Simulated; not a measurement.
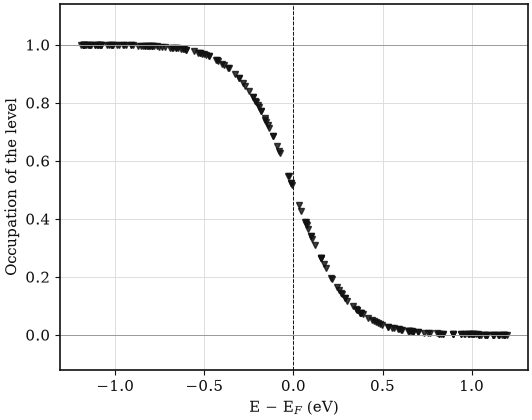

Occupations of the one-electron levels of the k mesh against their energy, from a run on Cr₃Ni, space group Fm-3m, 4 atoms in the cell, with the program.

Which smearing scheme was used (Fermi-Dirac, Gaussian, Methfessel-Paxton or cold), and about what width?

Fermi-Dirac smearing with a width of 0.15 eV. The occupations stay between 0 and 1 and have long exponential tails; the slope at the Fermi level is 1/(4 × width).

Run time: the run behind this (4 atoms in its input) took 15 s of wall time on one thread of Arm Neoverse V1. The host was shared, so the time is rough. The program was a development build.
